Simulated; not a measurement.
# Relaxation around Hf on the Ge site in Ge₃N₄

Hf on the Ge site in Ge₃N₄, a crystal with space group P6₃/m: charge state +1, in a supercell of 56 atoms whose total spin moment was set to 1 μB. The atoms were relaxed with PBEsol.

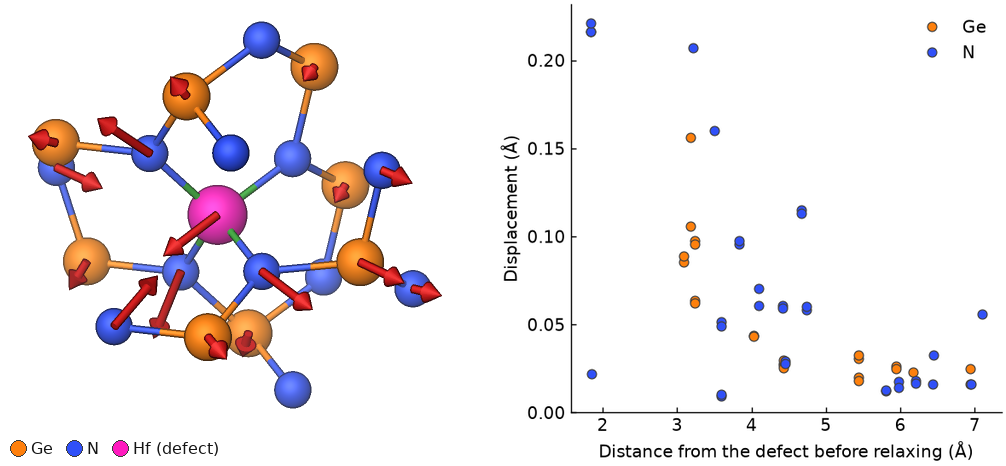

Left: the surroundings of the defect before relaxing, with arrows 7 times as long as the displacements. Right: how far each other atom moves.

The nearest neighbours of the Hf atom are four N. Their distance from it grows from 1.84 to 2.01 Å on average. Hf itself leaves the site's centre by 0.19 Å. The largest displacement of another atom is 0.22 Å; beyond 4.0 Å, half the shortest distance between a defect and its periodic image, no atom moves by more than 0.12 Å.

Run time: 5.3 min on 4 threads of Arm Neoverse V1, shared host (relaxation of atoms, PBEsol, spin-polarised, HfGe23N32, 56 atoms, charge +1, k-mesh 1×1×1, cutoff 420 eV).
